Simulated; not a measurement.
# TiSn2O6: a closer look at a trial structure

Aim: for this structure of TiSn2O6, see whether it has a gap, which orbitals make up the states near it and how charge is shared, tighten the relaxation and test it by its phonons.

Program: an electronic-structure code. Level of theory: DFT PBE, scalar-relativistic, plane waves, PAW. These are calculated values, not measurements.

1 further run of the same task is left out (set aside as unsound or not needed).

## Step 1: The structure to begin with

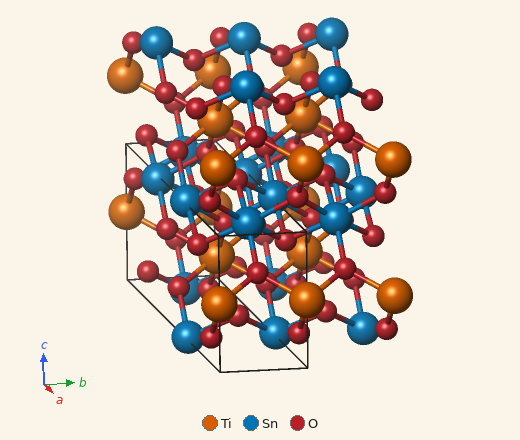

The starting structure, seen slightly off an axis (titanium orange, tin blue, oxygen red). 1×2×2 cells are drawn. Atoms on the faces are drawn again on the opposite ones. The cell drawn here is the conventional one.

Structure file:

```
Ti Sn O
1.0
     7.46931   -1.56792    0.00111
     7.46931    1.56792    0.00111
    -0.23196    0.00000    4.82189
Ti Sn O
1 2 6
Direct
  0.00000 0.00000 0.50000
  0.34446 0.34446 0.97509
  0.65554 0.65554 0.02491
  0.44115 0.44115 0.67429
  0.77395 0.77395 0.78507
  0.09271 0.09271 0.80623
  0.90729 0.90729 0.19377
  0.22605 0.22605 0.21493
  0.55885 0.55885 0.32571
```

It is the end of an earlier relaxation with the same method, from a generated guess; it is a trial structure. At a tolerance of 0.02 Å it has space group C2/m (No. 12); it has 12.55 Å³/atom, an uncorrected energy of -2.02 eV/atom over the elements.

## Step 2: Bands, states and charges

input.yaml reads:

```yaml
crystal:
  lattice:
    - [7.4693070504, -1.5679153661, 0.0011141573]
    - [7.4693070504, 1.5679153661, 0.0011141573]
    - [-0.2319635677, 0.0, 4.821889937]
  atoms:
    - { symbol: Ti, position: [0.0, 0.0, 0.5] }
    - { symbol: Sn, position: [0.3444594875, 0.3444594875, 0.9750900431] }
    - { symbol: Sn, position: [0.6555405125, 0.6555405125, 0.0249099569] }
    - { symbol: O, position: [0.4411465348, 0.4411465348, 0.6742893497] }
    - { symbol: O, position: [0.7739522317, 0.7739522317, 0.7850732309] }
    - { symbol: O, position: [0.0927090185, 0.0927090185, 0.8062268825] }
    - { symbol: O, position: [0.9072909815, 0.9072909815, 0.1937731175] }
    - { symbol: O, position: [0.2260477683, 0.2260477683, 0.2149267691] }
    - { symbol: O, position: [0.5588534652, 0.5588534652, 0.3257106503] }
basis:
  ecutwfc: 420
kpoints:
  mp_grid: { grid: [10, 10, 6] }
  band_path:
    path:
      - [[0.0, 0.0, 0.0], [-0.26104135, 0.26104135, 0.0]]
      - [[-0.73895865, -0.26104135, 0.0], [-0.5, -0.5, 0.0], [0.0, 0.0, 0.0], [-0.5, -0.5, 0.5], [-0.74059533, -0.25940467, 0.5]]
      - [[-0.25940467, 0.25940467, 0.5], [0.0, 0.0, 0.5], [0.0, 0.0, 0.0]]
      - [[-0.5, 0.0, 0.5], [0.0, 0.0, 0.0], [-0.5, 0.0, 0.0]]
    npoints: 14
hamiltonian:
  xc: pbe
scf:
  occupations: { method: gaussian, width: 0.02 }
  n_extra_bands: 22
output:
  forces: true
  stress: true
  eigenvalues: true
  populations: true
  dos: { projected: true, de: 0.02, nscf_kmesh: { grid: [15, 15, 9] } }
  bader: true
  write_density: true
  write_potential: true
  elf: true
  volumetric_format: npy
```

Command:

```sh
$ dft run input.yaml --threads 4 --pin off --max-ram 8192MiB --backend cpu --events-out ev --progress --plain --runs-dir out
```

Output:

```text
Warning: RAYON_NUM_THREADS=4 ignored (pool sized by the plan → 4); use --threads N
basis.fft_grid_basis auto: the FFT boxes are laid along the combinations [[1, -1, 0], [0, 1, 0], [0, 0, 1]] of the cell's own vectors, 3.136, 7.632 and 4.827 Å long. The dense box has 24×54×36 points. Along the cell's own vectors, as sized, it would have 54×54×36, 2.25 times as many. Of the 4 symmetry operations that the crystal satisfies within crystal.symmetry.tolerance (time reversal apart; of a slab, those that keep its plane) the dense box along the cell's own vectors carries 4, and the one as laid loses 2 of those. basis.fft_grid_basis: typed keeps the cell's own vectors: state it where this run's energies or levels are differenced outside the engine with another run's, or held beside a run that keeps those vectors. Those combinations have planes normal to reciprocal vector 3, as the cell's own vectors have. Each planar average written beside output.write_density, output.write_potential has a row for each plane of the box: 36. The volumetric files lie along those combinations, not along the cell's own vectors: a cube or XSF file states them, and fields.json those of NumPy files.
scf.n_extra_bands = 22 over 38 filled bands (N_el = 76.0): the run solves 60 bands
Engine: dft, x86_64-unknown-linux-gnu
Pseudopotentials: kind: paw
Pseudopotential: Ti, paw, valence charge 12, recommended cutoff 420 eV (normal), Ti.paw
Pseudopotential: Sn, paw, valence charge 14, recommended cutoff 420 eV (normal), Sn.paw
Pseudopotential: O, paw, valence charge 6, recommended cutoff 420 eV (normal), O.paw
Functional definition: PBE
  parameter kappa = 0.804
  parameter beta = 0.06672455060314922
  exchange = pbe_x(kappa = kappa, mu = beta*pi^2/3)
  correlation = pbe_c(beta = beta)
Crystal: 9 atoms, lattice volume = 112.941 Å³
Basis set: ecut = 420 eV, 2205 PW (Γ), FFT grids on a1−a2, a2, a3, exchange–correlation on 48×108×72 points (8 copies of the dense FFT grid, shifted against one another)
Bands: 60, of which v1, the nominal top of the filled ones, is band 38 counted from 1 (37 counted from 0)
Symmetry: 4 space group operations
Space group: C2/m (ITA 12), of the structure as read, at distance tolerance 4.8e-5 Å
k-points: 172 of 600
Non-local potential: Ti, projectors of the file, l = 0: 3, l = 1: 2, l = 2: 3, l = 3: 1
Non-local potential: Sn, projectors of the file, l = 0: 2, l = 1: 2, l = 2: 2, l = 3: 2
Non-local potential: O, projectors of the file, l = 0: 2, l = 1: 2, l = 2: 1
PAW form: soft (Blöchl's): semilocal exchange-correlation on the pseudo side does not see the compensation charge
PAW one-centre angular grid: Ti, 590 points (default); XC on 64 Gauss nodes
PAW one-centre angular grid: Sn, 590 points (default); XC on 64 Gauss nodes
PAW one-centre angular grid: O, 110 points (default); XC on 64 Gauss nodes
Initial density: superposition of atomic densities (neutral atoms: chi_scale 0, normalization atom), corrected by the library's trained network
Initial wavefunctions: pseudopotential atomic-orbital guess
Functional: x = pbe(κ = 0.804, μ = 0.2195149727645171), c = pbe(β = 0.06672455060314922)
SCF iter   1: F=—  HF=-17956.049316 eV  |F-HF|=—  |Δ(HF+E_count)|=         —  Δρ=2.85e-3  dr2=3.96e-3  ethr=1.77e-3  ⟨swp⟩=5.9  Hψ=46073  notcnv=0  defer=810
preconditioner: auto → Resta (q_TF=auto, 2.554 Å⁻¹)  ε∞=3.1  [insulator: Δε(μ)=1.904 eV  Ē_g=19.930 eV  σ=0.020 eV  W_gap=1.00  n_scr=32 (ndim 8)  ℏωp=28.8 eV  f_vac=0.086  D(μ)=0.00/eV (n_scr^D=0)  ε∞_Penn≈3.1]
SCF iter   2: F=—  HF=-17956.050442 eV  |F-HF|=—  |Δ(HF+E_count)|=   1.13e-3  Δρ=1.55e-3  dr2=1.35e-3  ethr=5.22e-6  ⟨swp⟩=2.0  Hψ=15908  notcnv=0  defer=2555
SCF iter   3: F=—  HF=-17956.050720 eV  |F-HF|=—  |Δ(HF+E_count)|=   2.78e-4  Δρ=8.73e-4  dr2=5.61e-4  ethr=1.78e-6  ⟨swp⟩=2.0  Hψ=12146  notcnv=0  defer=2555
SCF iter   4: F=—  HF=-17956.050822 eV  |F-HF|=—  |Δ(HF+E_count)|=   1.02e-4  Δρ=2.02e-4  dr2=4.07e-5  ethr=7.38e-7  ⟨swp⟩=2.1  Hψ=11421  notcnv=0  defer=2555
SCF iter   5: F=—  HF=-17956.050794 eV  |F-HF|=—  |Δ(HF+E_count)|=   2.82e-5  Δρ=8.44e-5  dr2=4.86e-6  ethr=5.35e-8  ⟨swp⟩=2.0  Hψ=10412  notcnv=0  defer=2555
SCF iter   6: F=—  HF=-17956.050797 eV  |F-HF|=—  |Δ(HF+E_count)|=   3.34e-6  Δρ=2.62e-5  dr2=6.75e-7  ethr=6.40e-9  ⟨swp⟩=2.7  Hψ=13769  notcnv=0  defer=2555
SCF iter   7: F=—  HF=-17956.050797 eV  |F-HF|=—  |Δ(HF+E_count)|=   3.64e-7  Δρ=1.45e-5  dr2=1.96e-7  ethr=8.88e-10  ⟨swp⟩=2.3  Hψ=12568  notcnv=0  defer=2555
SCF iter   8: F=-17956.050797 eV  HF=-17956.050797 eV  |F-HF|=1.15e-8  |Δ(HF+E_count)|=   1.73e-8  Δρ=4.35e-6  dr2=1.61e-8  ethr=1.32e-10  ⟨swp⟩=17.2  Hψ=78471  notcnv=0
SCF 1 converged in 8 iterations: F = -17956.050797 eV  dr2 = 1.61e-8
NSCF: frozen V_eff on 130 k-points
NSCF: frozen V_eff on 544 k-points
SCF converged after 8 iterations
Free energy (F): -17956.050797 eV
Harris-Foulkes:  -17956.050797 eV  (|F-HF|=1.15e-8)
Internal energy: -17956.050797 eV  (E = F + TS)
E sigma→0 (E₀):  -17956.050797 eV
Fermi energy:    8.727036 eV
--- Per-component energies (eV) ---
  E_band       = -418.863377
  E_kinetic    = 1698.030087
  E_local      = -5062.403365  (includes V_loc(G=0)·N_el)
  E_nonlocal   = 231.312347
  E_hartree    = 2355.737051
  E_xc         = -1299.760398
  E_vxc        = -873.646374  (∫ρ·V_xc dr)
  E_paw        = -10286.899257  (= ΣΔE_a)
  E_vpaw       = -1123.646763  (= ΣTr[D̂ρ^β])
  E_aug_tail   = 0.014751  (compensation charges beyond the density's cutoff)
  E_ewald      = -5592.082012
  E_smearing   = -0.000000  (= −TS)
  E_closure    = 0.000000  (closes the sum)
  Σ components = -17956.050797   (vs F -17956.050797, Δ=0.00e0)
--- Forces (eV/Å), atoms counted from 1 ---
  atom   1  Ti     0.00000000     0.00000000     0.00000000
  atom   2  Sn     0.00046338     0.00000000    -0.00156441
  atom   3  Sn    -0.00046338     0.00000000     0.00156441
  atom   4  O     -0.00028825     0.00000000    -0.00016865
  atom   5  O      0.00165112     0.00000000     0.00042491
  atom   6  O      0.00040344     0.00000000    -0.00049973
  atom   7  O     -0.00040344     0.00000000     0.00049973
  atom   8  O     -0.00165112     0.00000000    -0.00042491
  atom   9  O      0.00028825     0.00000000     0.00016865
  max |Σ_I F_I| component: 3.25e-19 eV/Å
--- Stress (GPa, compression-positive) ---
       -0.004962       0.000000      -0.011710
        0.000000       0.007924       0.000000
       -0.011711       0.000000      -0.002240
  P = ⅓ Tr σ = 0.0002 GPa (0.002 kbar)
--- Band table (eV; the first three rows and the last of 172) ---
  k-point 0: bands = ["-49.1152", "-25.3603", "-25.2859", "-25.2406", "-12.9619", "-12.6415", "-12.2622", "-12.2274", "-12.2207", "-12.1793", "-12.1469", "-12.0693", "-12.0627", "-12.0121", "-10.5221", "-9.4511", "-9.3710", "-8.7147", "-8.6163", "-7.5433", "1.6520", "1.7320", "3.0541", "4.1839", "4.4288", "4.9125", "4.9531", "4.9633", "5.3323", "5.3398", "5.8106", "6.5182", "6.7110", "7.0139", "7.1061", "7.2073", "7.6155", "7.6778", "9.6709", "10.6564", "10.8974", "11.0996", "12.7465", "13.5115", "13.6634", "14.8091", "14.9977", "16.5308", "17.5956", "18.6388", "19.0827", "19.7864", "20.1960", "20.7376", "20.8005", "21.2151", "22.0362", "23.2555", "24.4097", "25.6994"]
  k-point 1: bands = ["-49.1152", "-25.3604", "-25.2861", "-25.2406", "-12.9686", "-12.6397", "-12.2619", "-12.2294", "-12.2207", "-12.1794", "-12.1464", "-12.0693", "-12.0619", "-12.0121", "-10.4575", "-9.4547", "-9.3840", "-8.8254", "-8.5026", "-7.6158", "1.5115", "1.8867", "3.1910", "4.1908", "4.3856", "4.9178", "4.9499", "5.0065", "5.3077", "5.3796", "6.0101", "6.4282", "6.7816", "6.8155", "7.0212", "7.0575", "7.4654", "7.6017", "9.8971", "10.6569", "11.0536", "11.1679", "12.3825", "13.6572", "13.7422", "14.7759", "15.1003", "16.6948", "17.5226", "18.7529", "19.3237", "19.8603", "20.2568", "20.6384", "20.7899", "21.1007", "22.0420", "23.3686", "24.3355", "25.6949"]
  k-point 2: bands = ["-49.1152", "-25.3607", "-25.2865", "-25.2405", "-12.9818", "-12.6361", "-12.2614", "-12.2330", "-12.2206", "-12.1797", "-12.1456", "-12.0694", "-12.0602", "-12.0122", "-10.3041", "-9.5178", "-9.3755", "-8.9568", "-8.3430", "-7.7851", "1.2198", "2.4167", "3.3992", "4.0396", "4.1973", "4.8338", "4.9864", "5.1029", "5.4393", "5.6715", "6.1376", "6.3025", "6.3166", "6.8700", "6.9623", "7.0541", "7.1615", "7.3796", "10.1210", "10.6528", "11.1662", "11.5553", "11.8944", "13.6485", "13.9701", "14.7040", "15.3329", "17.0335", "17.4246", "19.0547", "19.8182", "20.0129", "20.3464", "20.4361", "20.7682", "20.9516", "21.8902", "23.2504", "24.4606", "25.0601"]
  k-point 171: bands = ["-49.1152", "-25.3608", "-25.2866", "-25.2405", "-12.9650", "-12.6635", "-12.2671", "-12.2276", "-12.2211", "-12.1796", "-12.1512", "-12.0696", "-12.0611", "-12.0118", "-10.2242", "-9.4408", "-9.1816", "-9.0356", "-8.8113", "-7.5867", "1.7172", "1.7615", "3.0293", "4.1560", "4.7552", "4.9810", "4.9968", "5.4635", "5.5363", "5.6534", "6.2278", "6.2335", "6.3141", "6.5221", "6.5234", "7.0788", "7.1763", "7.2092", "10.1276", "10.6739", "10.8004", "11.2628", "12.8128", "13.6567", "14.1510", "14.8142", "15.1273", "16.8091", "17.2165", "19.5455", "19.9829", "20.1487", "20.4933", "20.8440", "20.8805", "21.1491", "22.0284", "23.4764", "23.7202", "24.2920"]
--- Löwdin populations: 9 sites ---
  site symbol       q [e]
     0     Ti     10.5650
     1     Sn     12.3112
     2     Sn     12.3112
     3      O      6.7090
     4      O      6.7744
     5      O      6.7432
     6      O      6.7432
     7      O      6.7744
     8      O      6.7090
  spilling = 0.004729 (of n_electrons = 76.000000)
--- Bader charges: 9 sites ---
  site symbol  charge [e]  shift [e]
     0     Ti      2.2967     0.0029
     1     Sn      2.4143     0.0133
     2     Sn      2.4143     0.0133
     3      O     -1.1816     0.0030
     4      O     -1.1865     0.0065
     5      O     -1.1945     0.0053
     6      O     -1.1945     0.0053
     7      O     -1.1865     0.0065
     8      O     -1.1817     0.0030
  estimated error of the sums over rays = 4.8e-4 e
```

It took 74 s on 4 threads of Intel Xeon Platinum 8375C at 2.90GHz (Ice Lake), shared host; peak memory 2.1 GiB.

Site by site:

```csv
atom,Löwdin electrons,Bader charge (e),Bader volume (Å³)
Ti1,10.57,+2.30,7.4
Sn2,12.31,+2.41,10.8
Sn3,12.31,+2.41,10.8
O4,6.71,-1.18,13.6
O5,6.77,-1.19,14.7
O6,6.74,-1.19,13.7
O7,6.74,-1.19,13.7
O8,6.77,-1.19,14.7
O9,6.71,-1.18,13.6
```

The Löwdin counts miss 0.36 of the 76 electrons, which the atomic orbitals do not span, so they are no charges.

From bands.tsv, the levels nearest the gap at the path's corners, in eV from the valence-band top:

```tsv
point	band 35	band 36	band 37	band 38	band 39	band 40	band 41	band 42
Γ	-0.68	-0.58	-0.17	-0.10	1.89	2.87	3.11	3.32
C	-1.08	-0.94	-0.82	-0.78	2.69	2.86	3.28	4.75
C2	-1.08	-0.94	-0.82	-0.78	2.69	2.86	3.28	4.75
Y2	-0.76	-0.57	-0.54	0.00	2.19	2.85	3.31	3.65
Γ	-0.68	-0.58	-0.17	-0.10	1.89	2.87	3.11	3.32
M2	-1.26	-0.70	-0.61	-0.57	2.34	2.89	3.02	3.48
D	-0.83	-0.72	-0.64	-0.51	2.68	2.75	2.98	4.74
D2	-0.83	-0.72	-0.64	-0.51	2.68	2.75	2.98	4.74
A	-0.86	-0.85	-0.70	-0.61	2.39	2.87	3.40	3.92
Γ	-0.68	-0.58	-0.17	-0.10	1.89	2.87	3.11	3.32
L2	-0.84	-0.72	-0.62	-0.53	2.68	2.76	2.98	4.73
Γ	-0.68	-0.58	-0.17	-0.10	1.89	2.87	3.11	3.32
V2	-1.17	-0.99	-0.84	-0.71	2.69	2.86	3.30	4.75
```

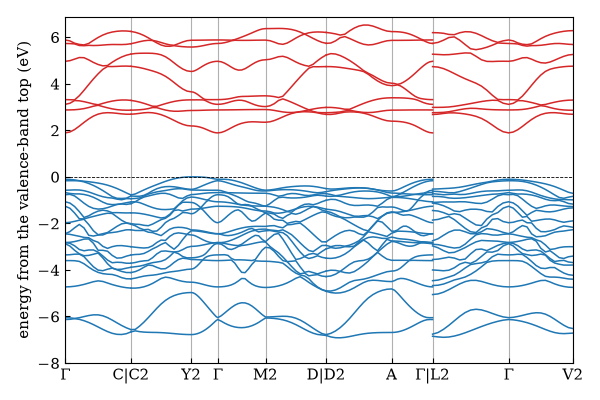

Bands along the path; filled bands blue, empty bands red. Deeper bands lie below the window drawn.

States per cell in windows of 1 eV, from dos.tsv and pdos.tsv (zero at the valence-band top):

```
from  to  total  Ti 3d  Sn 5s  Sn 5p  O 2p
  -6  -5   1.23   0.07   0.28   0.03  0.71
  -5  -4   4.38   0.29   0.06   0.65  3.14
  -4  -3   6.24   0.65   0.04   0.51  4.78
  -3  -2   6.25   0.43   0.03   0.30  5.25
  -2  -1   7.40   0.37   0.02   0.15  6.63
  -1   0   7.72   0.06   0.01   0.04  7.47
   0   1   0.00   0.00   0.00   0.00  0.00
   1   2   0.01   0.00   0.00   0.00  0.00
   2   3   4.12   3.37   0.12   0.05  0.49
   3   4   2.58   1.53   0.25   0.05  0.58
   4   5   2.14   0.75   0.46   0.07  0.56
   5   6   3.55   1.45   0.61   0.11  1.10
   6   7   1.69   0.41   0.46   0.11  0.59
```

Below -6 eV lie 43 or so more states.

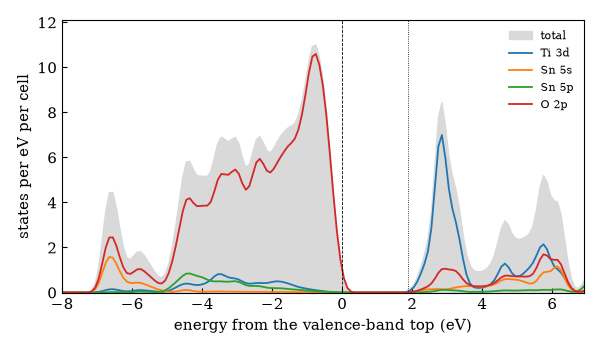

Total and projected density of states, smoothed over about 0.40 eV. The dotted line marks the lowest empty level found on the path.

The maps below are laid out on this run's own conventional cell (a, b, c = 14.939, 3.136, 4.827 Å).

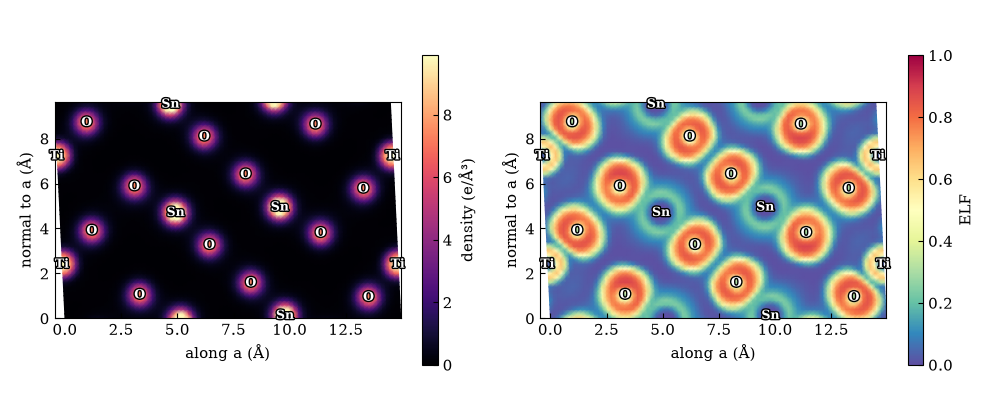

Density (left) and ELF (right) in a lattice plane of the grid's cell (edges 14.94 and 4.83 Å, at 0.000 of the third edge), which holds Ti and Sn and O. Only atoms in the plane are labelled; the density scale stops at 9.90 e/Å³. Both are smooth fields of the valence electrons: close to the nuclei they are not physical.

Outside the cores ELF peaks at 0.88 beside O, off the lines to its neighbours, 0.6 Å from O; 0.84 in the shell around O, 0.6 Å from O.

## Step 3: Changed: xc revpbe, hubbard.sites [{species: Ti, l: d, u_eff: 1.0}], hubbard.double_counting amf, n_extra_bands 1, ecutwfc left out

input.yaml reads:

```yaml
crystal:
  lattice:
    - [7.4693070504, -1.5679153661, 0.0011141573]
    - [7.4693070504, 1.5679153661, 0.0011141573]
    - [-0.2319635677, 0.0, 4.821889937]
  atoms:
    - { symbol: Ti, position: [0.0, 0.0, 0.5] }
    - { symbol: Sn, position: [0.3444594875, 0.3444594875, 0.9750900431] }
    - { symbol: Sn, position: [0.6555405125, 0.6555405125, 0.0249099569] }
    - { symbol: O, position: [0.4411465348, 0.4411465348, 0.6742893497] }
    - { symbol: O, position: [0.7739522317, 0.7739522317, 0.7850732309] }
    - { symbol: O, position: [0.0927090185, 0.0927090185, 0.8062268825] }
    - { symbol: O, position: [0.9072909815, 0.9072909815, 0.1937731175] }
    - { symbol: O, position: [0.2260477683, 0.2260477683, 0.2149267691] }
    - { symbol: O, position: [0.5588534652, 0.5588534652, 0.3257106503] }
kpoints:
  mp_grid: { grid: [10, 10, 6] }
hamiltonian:
  xc: revpbe
  hubbard: { sites: [{ species: Ti, l: d, u_eff: 1.0 }], double_counting: amf }
scf:
  occupations: { method: gaussian, width: 0.02 }
  n_extra_bands: 1
output:
  forces: true
  eigenvalues: true
  stress: true
```

Command:

```sh
$ dft run input.yaml --threads 4 --pin off --max-ram 8192MiB --backend cpu --events-out ev --progress --plain --runs-dir out
```

Output, shortened:

```text
Warning: RAYON_NUM_THREADS=4 ignored (pool sized by the plan → 4); use --threads N
[...]
Ti: projections on atomic orbitals take those of the free atom [Ne] 3s2 3p6 3d2 4s2, of charge +0.00 (hamiltonian.pseudopotentials.projection_atoms); the dataset's partial waves leave at most 4.1e-7 of an orbital's norm unspanned inside its sphere
[...]
  atom   5  O     -0.01493024     0.00000000    -0.11246186
  atom   6  O      0.01506052     0.00000000    -0.00202873
  atom   7  O     -0.01506052     0.00000000     0.00202873
  atom   8  O      0.01493024     0.00000000     0.11246186
[...]
--- Stress (GPa, compression-positive) ---
        2.804677       0.000000       0.051167
        0.000000       3.180644       0.000000
        0.051167       0.000000       2.797505
  P = ⅓ Tr σ = 2.9276 GPa (29.276 kbar)
--- Band table (eV; the first three rows and the last of 172) ---
[...]
Occupation matrices written to <dir>
```

Wall time 21 s (4 threads of Intel Xeon Platinum 8375C at 2.90GHz (Ice Lake), shared host); peak memory 1.5 GiB.

```csv
run,ending,energy change,pressure (GPa),gap (eV),force (eV/Å),cycles,time
step 2,converged,-,0.0,1.89,0.00,8,74 s
variant,converged,not comparable,2.9,1.98,0.11,12,21 s
```

After a change of functional the difference of the totals has no physical meaning; the pressure goes from 0.0 to 2.9 GPa, the gap on the mesh goes from 1.89 to 1.98 eV and the largest force goes from 0.00 to 0.11 eV/Å. The Hubbard U changed too.

(Part 1 of 3 ends here.)
